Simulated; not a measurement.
## Charge state −1 of Y_Ga in GaN (P6_3mc)

How does the lattice of GaN (P6_3mc) respond to Y_Ga at charge −1, and which states lie at the filling edge? The model is a cell of 72 host atoms with 1 Ga taken out and 1 Y put in.

Main program and level: unnamed code; plane-wave PAW DFT, r2SCAN; relaxation and single points of a defect supercell at fixed charge in a uniform background.

**1. The structure**

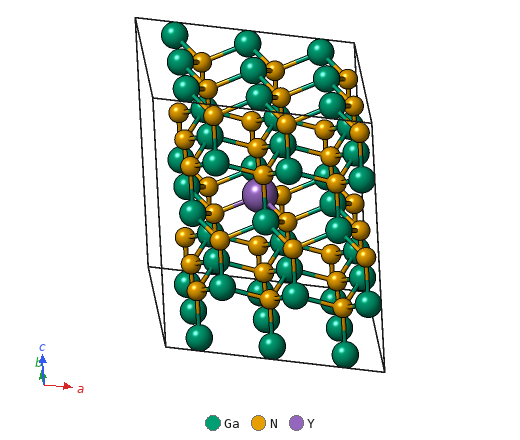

The starting structure, seen slightly off an axis (gallium teal, nitrogen orange, yttrium purple). Some periodic images of atoms are drawn too.

The cell holds 72 atoms: 35 Ga, 36 N and 1 Y. Its edges and angles: a = 9.550 Å, b = 9.550 Å, c = 10.368 Å, α = 90.0°, β = 90.0°, γ = 120.0°. It derives from GaN (space group P6_3mc). Nearest the centre at fractional (0.444, 0.556, 0.500): Y34 at 0.00 Å, N11 at 1.95 Å, N43 at 1.95 Å, N35 at 1.95 Å, N40 at 1.95 Å, Ga9 at 3.18 Å, Ga13 at 3.18 Å, Ga41 at 3.18 Å. The cell carries charge −1.

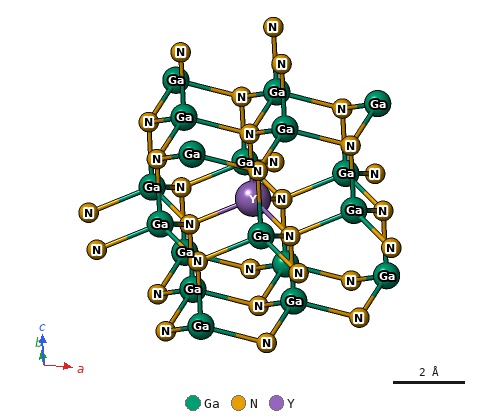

The atoms within 5 Å of the centre.

Coordinates:

```xyz
72
Lattice="9.5498 0.0000 0.0000 -4.7749 8.2704 0.0000 0.0000 0.0000 10.3677" Properties=species:S:1:pos:R:3 pbc="T T T"
Ga    1.5916    0.9189    2.5873
Ga    0.0000    1.8379    5.1792
N     1.5916    0.9189    4.5405
N     0.0000    1.8379    1.9486
Ga    1.5916    0.9189    7.7711
Ga    0.0000    1.8379   10.3630
N     1.5916    0.9189    9.7243
N     0.0000    1.8379    7.1324
Ga    0.0000    3.6757    2.5873
Ga   -1.5916    4.5947    5.1792
N     0.0000    3.6757    4.5405
N    -1.5916    4.5947    1.9486
Ga    0.0000    3.6757    7.7711
Ga   -1.5916    4.5947   10.3630
N     0.0000    3.6757    9.7243
N    -1.5916    4.5947    7.1324
Ga   -1.5916    6.4325    2.5873
Ga   -3.1833    7.3515    5.1792
N    -1.5916    6.4325    4.5405
N    -3.1833    7.3515    1.9486
Ga   -1.5916    6.4325    7.7711
Ga   -3.1833    7.3515   10.3630
N    -1.5916    6.4325    9.7243
N    -3.1833    7.3515    7.1324
Ga    4.7749    0.9189    2.5873
Ga    3.1833    1.8379    5.1792
N     4.7749    0.9189    4.5405
N     3.1833    1.8379    1.9486
Ga    4.7749    0.9189    7.7711
Ga    3.1833    1.8379   10.3630
N     4.7749    0.9189    9.7243
N     3.1833    1.8379    7.1324
Ga    3.1833    3.6757    2.5873
Y     1.5916    4.5947    5.1792
N     3.1833    3.6757    4.5405
N     1.5916    4.5947    1.9486
Ga    3.1833    3.6757    7.7711
Ga    1.5916    4.5947   10.3630
N     3.1833    3.6757    9.7243
N     1.5916    4.5947    7.1324
Ga    1.5916    6.4325    2.5873
Ga    0.0000    7.3515    5.1792
N     1.5916    6.4325    4.5405
N     0.0000    7.3515    1.9486
Ga    1.5916    6.4325    7.7711
Ga    0.0000    7.3515   10.3630
N     1.5916    6.4325    9.7243
N     0.0000    7.3515    7.1324
Ga    7.9582    0.9189    2.5873
Ga    6.3665    1.8379    5.1792
N     7.9582    0.9189    4.5405
N     6.3665    1.8379    1.9486
Ga    7.9582    0.9189    7.7711
Ga    6.3665    1.8379   10.3630
N     7.9582    0.9189    9.7243
N     6.3665    1.8379    7.1324
Ga    6.3665    3.6757    2.5873
Ga    4.7749    4.5947    5.1792
N     6.3665    3.6757    4.5405
N     4.7749    4.5947    1.9486
Ga    6.3665    3.6757    7.7711
Ga    4.7749    4.5947   10.3630
N     6.3665    3.6757    9.7243
N     4.7749    4.5947    7.1324
Ga    4.7749    6.4325    2.5873
Ga    3.1833    7.3515    5.1792
N     4.7749    6.4325    4.5405
N     3.1833    7.3515    1.9486
Ga    4.7749    6.4325    7.7711
Ga    3.1833    7.3515   10.3630
N     4.7749    6.4325    9.7243
N     3.1833    7.3515    7.1324
```

Known beforehand: the electronic dielectric constant, (5.83, 5.83, 6.02), and the static one, (10.10, 10.10, 11.19), computed on the host (DFPT, PBEsol, on the r2SCAN cell), and a cell off the functional's own equilibrium shifts the ionic part.

The cell's shortest repeat is 9.5 Å.

Spin is on, and the cell's moment is fixed at 1 μB.

**2. Relaxing the atoms, r2SCAN**

Random displacements of about 0.05 Å break the site symmetry at the start, so that the relaxation can reach a distorted minimum if there is one. Forces are taken at one point at (¼, ¼, ¼). The cell holds 1 electron more than the neutral one, with a uniform background that keeps it neutral on the whole. The electron count is odd, so at least one spin is unpaired; this run locks the moment at 1 μB.

File qm1_M1.relax/input.yaml:

```yaml
crystal:
  lattice:
    - [3.18327254, 0.0, 0.0]
    - [-1.59163627, 2.75679489, 0.0]
    - [0.0, 0.0, 5.18383161]
  atoms:
    - { symbol: Ga, position: [0.66666667, 0.33333333, 0.49910624] }
    - { symbol: Ga, position: [0.33333333, 0.66666667, 0.99910624] }
    - { symbol: "N", position: [0.66666667, 0.33333333, 0.87589376] }
    - { symbol: "N", position: [0.33333333, 0.66666667, 0.37589376] }
  supercell: [3, 3, 2]
  defects: [{ substitution: { at: 33, symbol: "Y" } }]
total_charge: -1
basis:
  ecutwfc: 500
  xc_grid: 2
hamiltonian:
  xc: r2scan
  pseudopotentials: { kind: paw, paw: { folder: soft_1 } }
kpoints:
  mp_grid: { grid: [1, 1, 1], shift: [0.25, 0.25, 0.25] }
magnetization:
  spin_polarized: true
  initial_magnetization: 1
  spin_locking: { lock_magnetization: hard }
scf:
  occupations: { method: fixed }
  max_iter: 100
output:
  forces: true
  charged_corrections: { epsilon: [5.83, 5.83, 6.02], static_epsilon: [10.1, 10.1, 11.19] }
relax:
  f_tol: 0.02
  max_steps: 80
  random_displacement: { amplitude: 0.05, seed: 984 }
checkpoint:
  write: "../qm1_M1.relax.run"
  compress: false
  write_wavefunctions: true
  write_every: 100000
```

On the command line:

```bash
dft run input.yaml --threads 8 --pin off --max-ram 15073MiB --backend cpu --events-out ev --progress --plain --runs-dir out
```

Numbers of over 12 decimals in the logs are rounded to 6 here.

Log:

```text
[... repeated set-up lines and file paths are left out, and long positions are rounded to six places ...]
Warning: This run holds its total moment fixed (magnetization.spin_locking.lock_magnetization: hard) and mixes its density by anderson or broyden (scf.mixing.algorithm, typed or taken by auto). [...]
Engine: dft, aarch64-unknown-linux-gnu
Pseudopotentials: kind: paw
Pseudopotential: Ga, paw, valence charge 13, recommended cutoff 500 eV (meta_gga), soft_1/Ga.paw
Pseudopotential: N, paw, valence charge 5, recommended cutoff 500 eV (meta_gga), soft_1/N.paw
Pseudopotential: Y, paw, valence charge 11, recommended cutoff 500 eV (meta_gga), soft_1/Y.paw
Functional definition: r2SCAN
  parameter k0 = 0.174
  parameter k1 = 0.065
  parameter a1 = 4.9479
  exchange = r2scan_x(k0 = k0, k1 = k1, a1 = a1)
  correlation = r2scan_c
Crystal: 72 atoms, lattice volume = 818.845 Å³
Basis set: ecut = 500 eV, 20899 PW (Γ), exchange–correlation on 144×144×160 points (8 copies of the dense FFT grid, shifted against one another)
Bands: 396, of which v1, the nominal top of the filled ones, is band 324 counted from 1 (323 counted from 0)
Symmetry: 1 space group operations
k-points: 1
Non-local potential: Ga, projectors of the file, l = 0: 2, l = 1: 2, l = 2: 3, l = 3: 1
Non-local potential: N, projectors of the file, l = 0: 2, l = 1: 2, l = 2: 1
Non-local potential: Y, projectors of the file, l = 0: 3, l = 1: 2, l = 2: 2, l = 3: 1
PAW form: soft (Blöchl's): semilocal exchange-correlation on the pseudo side does not see the compensation charge
PAW frozen core: Ga, regenerated for the run's functional (the file was generated under x = pbe(κ = 0.804, μ = 0.219515), c = pbe(β = 0.066725))
PAW frozen core: N, regenerated for the run's functional (the file was generated under x = pbe(κ = 0.804, μ = 0.219515), c = pbe(β = 0.066725))
PAW frozen core: Y, regenerated for the run's functional (the file was generated under x = pbe(κ = 0.804, μ = 0.219515), c = pbe(β = 0.066725))
PAW one-centre angular grid: Ga, 590 points (default); XC on 160 Gauss nodes
PAW one-centre angular grid: N, 302 points (default); XC on 160 Gauss nodes
PAW one-centre angular grid: Y, 590 points (default); XC on 160 Gauss nodes
Initial density: superposition of atomic densities (chi_scale 0.1, normalization cell, long waves kept (reshape's long-wave potential 0.15 eV rms))
Starting moments: Σ|m| = 1 μB on 72 of 72 sites
Initial wavefunctions: pseudopotential atomic-orbital guess
Functional: x = r2scan, c = r2scan; τ floored in thin density (d = 2e-4 eV/Å³)
SCF iter   1: F=—  HF=-150423.436925 eV  |F-HF|=—  |Δ(HF+E_count)|=         —  Δρ=5.71e-2 (↑5.56e-2 ↓5.71e-2)  dr2=9.89e1  dr2_τ=2.81e0  dr2_m=2.15e-2  M=1.000 μB ∫|m|=1.028 μB  β_m=1.20  ethr=3.10e-3  ⟨swp⟩=5.0  Hψ=2119  notcnv=0  defer=138
preconditioner: auto → Resta (q_TF=auto, 2.623 Å⁻¹)  ε∞=4.5  [insulator: Δε(μ)=0.675 eV  Ē_g=17.617 eV  n_scr=236 (ndim 8)  ℏωp=33.0 eV  f_vac=0.000  ε∞_Penn≈4.5]
spin=Collinear: Resta preconditioning applied to the charge; magnetization (m = ρ↑ − ρ↓) channel mixes plain (no charge-response kernel on spin).
SCF iter   2: F=—  HF=-150407.617262 eV  |F-HF|=—  |Δ(HF+E_count)|=    1.58e1  Δρ=3.61e-2 (↑3.61e-2 ↓3.57e-2)  dr2=3.67e1  dr2_τ=1.36e-1  dr2_m=9.53e-4  M=1.000 μB ∫|m|=1.094 μB  β_m=1.20  ethr=3.10e-3  ⟨swp⟩=2.0  Hψ=1510  notcnv=0  defer=136  κ⁻¹=1.0e0(r=1)
SCF iter   3: F=—  HF=-150404.093838 eV  |F-HF|=—  |Δ(HF+E_count)|=    3.52e0  Δρ=1.67e-2 (↑1.63e-2 ↓1.67e-2)  dr2=5.42e0  dr2_τ=3.27e-2  dr2_m=1.22e-3  M=1.000 μB ∫|m|=1.123 μB  β_m=1.20  ethr=3.10e-3  ⟨swp⟩=3.0  Hψ=2192  notcnv=0  defer=136  κ⁻¹=7.9e-2(r=2)
SCF iter   4: F=—  HF=-150404.108978 eV  |F-HF|=—  |Δ(HF+E_count)|=   1.51e-2  Δρ=9.58e-3 (↑9.58e-3 ↓9.42e-3)  dr2=1.67e0  dr2_τ=1.66e-2  dr2_m=2.63e-4  M=1.000 μB ∫|m|=1.116 μB  β_m=1.20  ethr=8.37e-4  ⟨swp⟩=2.0  Hψ=760  notcnv=0  defer=140  κ⁻¹=1.0e-2(r=3)
SCF iter   5: F=—  HF=-150404.064137 eV  |F-HF|=—  |Δ(HF+E_count)|=   4.48e-2  Δρ=2.04e-3 (↑2.04e-3 ↓1.86e-3)  dr2=1.29e-1  dr2_τ=6.58e-4  dr2_m=4.51e-4  M=1.000 μB ∫|m|=1.111 μB  β_m=1.20  ethr=2.58e-4  ⟨swp⟩=3.0  Hψ=1313  notcnv=0  defer=141  κ⁻¹=2.7e-4(r=4)
SCF iter   6: F=—  HF=-150404.089271 eV  |F-HF|=—  |Δ(HF+E_count)|=   2.51e-2  Δρ=1.60e-3 (↑1.24e-3 ↓1.60e-3)  dr2=3.89e-2  dr2_τ=3.32e-4  dr2_m=6.40e-4  M=1.000 μB ∫|m|=1.123 μB  β_m=1.20  ethr=2.00e-5  ⟨swp⟩=2.5  Hψ=1480  notcnv=0  defer=141  κ⁻¹=1.8e-4(r=5)
SCF iter   7: F=—  HF=-150404.105485 eV  |F-HF|=—  |Δ(HF+E_count)|=   1.62e-2  Δρ=6.39e-4 (↑6.39e-4 ↓5.87e-4)  dr2=5.97e-3  dr2_τ=4.02e-5  dr2_m=2.31e-5  M=1.000 μB ∫|m|=1.119 μB  β_m=1.20  ethr=6.01e-6  ⟨swp⟩=2.5  Hψ=1308  notcnv=0  defer=141  κ⁻¹=5.0e-5(r=6)
SCF iter   8: F=—  HF=-150404.107693 eV  |F-HF|=—  |Δ(HF+E_count)|=   2.21e-3  Δρ=2.57e-4 (↑2.57e-4 ↓2.57e-4)  dr2=1.65e-3  dr2_τ=9.54e-6  dr2_m=3.50e-6  M=1.000 μB ∫|m|=1.115 μB  β_m=1.20  ethr=9.22e-7  ⟨swp⟩=2.0  Hψ=1309  notcnv=0  defer=141  κ⁻¹=1.3e-5(r=7)
SCF iter   9: F=—  HF=-150404.107657 eV  |F-HF|=—  |Δ(HF+E_count)|=   3.58e-5  Δρ=1.26e-4 (↑1.26e-4 ↓1.15e-4)  dr2=3.28e-4  dr2_τ=1.85e-6  dr2_m=2.24e-6  M=1.000 μB ∫|m|=1.116 μB  β_m=1.20  ethr=2.55e-7  ⟨swp⟩=2.0  Hψ=1305  notcnv=0  defer=141  κ⁻¹=4.3e-6(r=8)
SCF iter  10: F=—  HF=-150404.107722 eV  |F-HF|=—  |Δ(HF+E_count)|=   6.48e-5  Δρ=4.19e-5 (↑4.19e-5 ↓3.88e-5)  dr2=2.60e-5  dr2_τ=3.04e-7  dr2_m=2.77e-7  M=1.000 μB ∫|m|=1.116 μB  β_m=1.20  ethr=5.07e-8  ⟨swp⟩=2.0  Hψ=1305  notcnv=0  defer=141  κ⁻¹=1.2e-6(r=8)
SCF iter  11: F=—  HF=-150404.107751 eV  |F-HF|=—  |Δ(HF+E_count)|=   2.97e-5  Δρ=2.83e-5 (↑2.74e-5 ↓2.83e-5)  dr2=1.04e-5  dr2_τ=9.70e-8  dr2_m=1.62e-8  M=1.000 μB ∫|m|=1.116 μB  β_m=1.20  ethr=1.55e-9  ⟨swp⟩=3.0  Hψ=2092  notcnv=0  κ⁻¹=6.3e-7(r=8)
SCF iter  12: F=—  HF=-150404.107775 eV  |F-HF|=—  |Δ(HF+E_count)|=   2.37e-5  Δρ=1.05e-5 (↑1.05e-5 ↓1.04e-5)  dr2=1.78e-6  dr2_τ=1.61e-8  dr2_m=6.98e-8  M=1.000 μB ∫|m|=1.116 μB  β_m=1.20  ethr=1.55e-9  ⟨swp⟩=3.0  Hψ=2094  notcnv=0  κ⁻¹=2.8e-7(r=8)
SCF iter  13: F=-150404.107775 eV  HF=-150404.107775 eV  |F-HF|=4.24e-7  |Δ(HF+E_count)|=   9.85e-8  Δρ=4.32e-6 (↑4.32e-6 ↓3.82e-6)  dr2=2.92e-7  dr2_τ=2.17e-9  dr2_m=5.66e-9  M=1.000 μB ∫|m|=1.116 μB  ethr=2.76e-10  ⟨swp⟩=3.0  Hψ=1743  notcnv=0
SCF 1 converged in 13 iterations: F = -150404.107775 eV  dr2 = 2.92e-7
  greatest PAW one-centre occupation: 0.997 electrons in one spin orbital (limit 2), on the Y atom at site 33 (counted from 0), in its partial waves of l = 0
relax step   1: F+E_penalty+E_count = -150404.10777547 eV  Δ(F+E_penalty+E_count) = +0.000e0 eV  max|allowed force component| = 7.603e0 eV/Å  Δτ_max = 0.0000 Å  (13 SCF iters, dr2 threshold 1.00e-5 eV, accepted)
[... the SCF cycles and remarks between the steps are left out from here to the last step ...]
relax step   2: F+E_penalty+E_count = -150407.75071769 eV  Δ(F+E_penalty+E_count) = -3.643e0 eV  max|allowed force component| = 1.569e0 eV/Å  Δτ_max = 0.1943 Å  (8 SCF iters, dr2 threshold 1.00e-4 eV, accepted)
relax step   3: F+E_penalty+E_count = -150408.29293457 eV  Δ(F+E_penalty+E_count) = -5.422e-1 eV  max|allowed force component| = 2.017e-1 eV/Å  Δτ_max = 0.0719 Å  (8 SCF iters, dr2 threshold 1.00e-4 eV, accepted)
relax step   4: F+E_penalty+E_count = -150408.30306721 eV  Δ(F+E_penalty+E_count) = -1.013e-2 eV  max|allowed force component| = 1.283e-1 eV/Å  Δτ_max = 0.0252 Å  (8 SCF iters, dr2 threshold 2.54e-6 eV, accepted)
relax step   5: F+E_penalty+E_count = -150408.30515929 eV  Δ(F+E_penalty+E_count) = -2.092e-3 eV  max|allowed force component| = 5.983e-2 eV/Å  Δτ_max = 0.0205 Å  (8 SCF iters, dr2 threshold 1.03e-6 eV, accepted)
relax step   6: F+E_penalty+E_count = -150408.30585852 eV  Δ(F+E_penalty+E_count) = -6.992e-4 eV  max|allowed force component| = 4.565e-3 eV/Å  Δτ_max = 0.0059 Å  (7 SCF iters, dr2 threshold 7.78e-7 eV, accepted)
iter 1 solved again at ethr=4.05e-12 eV; its pass at ethr=3.10e-3 eV (dr2=2.62e-8 eV) is discarded
SCF iter   1: F=—  HF=-150408.305858 eV  |F-HF|=—  |Δ(HF+E_count)|=         —  Δρ=1.38e-6 (↑1.20e-6 ↓1.38e-6)  dr2=2.62e-8  dr2_τ=3.12e-10  dr2_m=1.73e-9  M=1.000 μB ∫|m|=1.113 μB  β_m=1.20  ethr=4.05e-12  ⟨swp⟩=3.0  Hψ=2658  notcnv=0  defer=134
SCF iter   2: F=-150408.305859 eV  HF=-150408.305858 eV  |F-HF|=4.28e-8  |Δ(HF+E_count)|=   4.00e-8  Δρ=9.69e-7 (↑9.69e-7 ↓9.07e-7)  dr2=1.60e-8  dr2_τ=1.57e-10  dr2_m=7.11e-11  M=1.000 μB ∫|m|=1.113 μB  ethr=4.05e-12  ⟨swp⟩=1.0  Hψ=1926  notcnv=0
SCF 7 converged in 2 iterations: F = -150408.305859 eV  dr2 = 1.60e-8
relax step   7: F+E_penalty+E_count = -150408.30585852 eV  Δ(F+E_penalty+E_count) = -5.355e-9 eV  max|allowed force component| = 4.561e-3 eV/Å  Δτ_max = 0.0000 Å  (2 SCF iters, accepted)
NSCF: frozen V_eff on 1 k-points
the band table was solved once a step of the walk had ended and its energy, with any forces and stress, was formed, with the checks that follow a solve (3047 applications of the Hamiltonian). They found nothing against the state; [...]
iter 1 solved again at ethr=2.48e-12 eV; its pass at ethr=3.10e-3 eV (dr2=1.61e-8 eV) is discarded
SCF iter   1: F=—  HF=-150408.305858 eV  |F-HF|=—  |Δ(HF+E_count)|=         —  Δρ=9.70e-7 (↑9.70e-7 ↓9.07e-7)  dr2=1.60e-8  dr2_τ=1.58e-10  dr2_m=7.24e-11  M=1.000 μB ∫|m|=1.113 μB  β_m=1.20  ethr=2.48e-12  ⟨swp⟩=2.0  Hψ=2773  notcnv=0
SCF iter   2: F=-150408.305859 eV  HF=-150408.305858 eV  |F-HF|=2.42e-8  |Δ(HF+E_count)|=   2.16e-8  Δρ=7.49e-7 (↑7.35e-7 ↓7.49e-7)  dr2=1.03e-8  dr2_τ=9.31e-11  dr2_m=3.00e-12  M=1.000 μB ∫|m|=1.113 μB  ethr=2.48e-12  ⟨swp⟩=2.0  Hψ=1447  notcnv=0
SCF 8 converged in 2 iterations: F = -150408.305859 eV  dr2 = 1.03e-8
NSCF: frozen V_eff on 1 k-points
the band table was solved once a step of the walk had ended and its energy, with any forces and stress, was formed, with the checks that follow a solve (2230 applications of the Hamiltonian). They found nothing against the state; [...]
SCF converged after 2 iterations
Stability not checked: this state was not tested for a lower state beside it, because the mixer in use, unlike msr1, does not test its closes by its own steps (another_mixer; see scf.mixing.algorithm and scf.lower_state_search)
Magnetization: 1.0000 μB (324.0000 up, 323.0000 down)
Absolute magnetization: 1.0745 μB (∫|ρ↑−ρ↓|, with the PAW one-centre terms)
Spin contamination: 0.0003 ħ² per cell (⟨S²⟩ above its minimum at these occupations)
Per-site moments (μB) at R_I (Å): [(0.00198328, 0.800636), (0.00225566, 0.788613), (0.017800, 0.803799), [... 69 left out ...]
Free energy (F): -150408.305859 eV
Harris-Foulkes:  -150408.305858 eV  (|F-HF|=2.42e-8)
Internal energy: -150408.305859 eV  (E = F + TS)
E sigma→0 (E₀):  -150408.305859 eV
Fermi energy:    13.465687 (↑ 13.465687, ↓ 9.404655) eV
--- Per-component energies (eV) ---
  E_band       = -495.425565
  E_kinetic    = 8905.248169
  E_local      = -50374.289632  (includes V_loc(G=0)·N_el)
  E_nonlocal   = -1793.101194
  E_hartree    = 31799.838779
  E_xc         = -4310.902253
  E_vxc        = -5247.614245  (∫ρ·V_xc dr)
  E_paw        = -77908.375650  (= ΣΔE_a)
  E_vpaw       = -15871.834220  (= ΣTr[D̂ρ^β])
  E_aug_tail   = 0.000857  (compensation charges beyond the density's cutoff)
  E_vtau       = 286.487219  (kinetic-family band-sum trace: ∫τ·v_τ [+ j·A + Jᵃ·Aᵃ] dr)
  E_ewald      = -56702.649363
  E_core_change = -24.075572  (= ΣΔE_core)
  E_smearing   = -0.000000  (= −TS)
  E_closure    = 0.000000  (closes the sum)
  E_deformation_potential = -18.374004  (in the stress; not in F)
  Σ components = -150408.305859   (vs F -150408.305859, Δ=0.00e0)
--- Forces (eV/Å), atoms counted from 1 ---
  atom   1  Ga     0.00107212    -0.00085596    -0.00071511
  atom   2  Ga     0.00189495    -0.00253743     0.00164216
  [... 6 atoms left out ...]
  atom   9  Ga    -0.00009686     0.00068350    -0.00084739
  [... 1 atom left out ...]
  atom  11  N     -0.00123875     0.00066923    -0.00219654
  [... 1 atom left out ...]
  atom  13  Ga     0.00012689     0.00022219     0.00210951
  [... 19 atoms left out ...]
  atom  33  Ga    -0.00017052     0.00034877    -0.00102536
  atom  34  Y      0.00432134     0.00251565     0.00462099
  atom  35  N     -0.00049858     0.00127391     0.00014453
  [... 4 atoms left out ...]
  atom  40  N      0.00055552     0.00082353    -0.00205694
  atom  41  Ga    -0.00050108    -0.00007866    -0.00032716
  [... 1 atom left out ...]
  atom  43  N     -0.00137134     0.00001514     0.00040929
  [... 1 atom left out ...]
  atom  45  Ga    -0.00001519    -0.00072140     0.00008779
  [... 27 atoms left out ...]
  max |Σ_I F_I| component: 4.15e-3 eV/Å
--- Charged-cell corrections in eV (Makov–Payne, q = -1.000 e, ε = [10.100, 10.100, 11.190]) ---
  F (periodic)     = -150408.305859  (uncorrected; the corrections below are reported, never added to it)
  E_corr1          = +0.209877  (monopole, q²α_M/2ε̄L, of the cell on which ε is isotropic)
  F Makov-Payne    = -150408.095982  (F + E_corr1; no measured alignment; for a localised charge, not one spread in a band: unchecked)
  no potential alignment in this run, which stands beside a crystal: run the host's input off dft write-host-input, and read the two finished runs by dft place-levels (neither reads a slab, a wire or a sheet, whose cell leaves a vacuum)
--- Band table (eV) ---
  k-point 0 ↑: bands = ["-31.6167", "-11.5030", "-11.4977", "-11.4427", [... 388 left out ...] "18.7613", "18.7936", "18.8533", "19.0035"]
  k-point 0 ↓: bands = ["-31.6153", "-11.4999", "-11.4943", "-11.4405", [... 388 left out ...] "18.7990", "18.8352", "18.8948", "19.0428"]
--- Relaxed structure (7 steps of the walk, 7 accepted, 0 SCFs on fresh bases) ---
  F+E_penalty+E_count = -150408.30585852 eV   max|allowed force component| = 4.561e-3 eV/Å
  atoms:
    - { symbol: Ga, position: [0.221714, 0.111092, 0.249467] }
    - { symbol: Ga, position: [0.105893, 0.219371, 0.499325] }
    [... 6 atoms left out ...]
    - { symbol: Ga, position: [0.215831, 0.441858, 0.245492] }
    [... 1 atom left out ...]
    - { symbol: N, position: [0.196402, 0.432599, 0.429654] }
    [... 1 atom left out ...]
    - { symbol: Ga, position: [0.219477, 0.443639, 0.755768] }
    [... 19 atoms left out ...]
    - { symbol: Ga, position: [0.558385, 0.441522, 0.245451] }
    - { symbol: Y, position: [0.443981, 0.554880, 0.497375] }
    - { symbol: N, position: [0.568245, 0.431938, 0.430007] }
    [... 4 atoms left out ...]
    - { symbol: N, position: [0.444125, 0.555825, 0.708650] }
    - { symbol: Ga, position: [0.557957, 0.783788, 0.245602] }
    [... 1 atom left out ...]
    - { symbol: N, position: [0.567286, 0.803168, 0.429836] }
    [... 1 atom left out ...]
    - { symbol: Ga, position: [0.556226, 0.780407, 0.755741] }
    [... 27 atoms left out ...]
```

It took 4.3 min on 8 threads of Arm Neoverse V2, shared host; peak memory 5 GiB.

[end of part 1 of 2]

[Logs are printed without paths, hosts, clocks, repeated set-up lines and the standing remarks that a program may print on its own settings, such as how far it seeks lower states.]

[Hosts, paths, dates, database ids (printed as entryN), source tags and the programs' standing remarks are cut or masked in the printed files.]

[A defect's name tells the site on which it was built; relaxed atoms can leave that site.]

[For some hosts the program warned that the k-mesh of the response run may be too coarse for force constants and the static dielectric constant; such warnings are not shown here.]
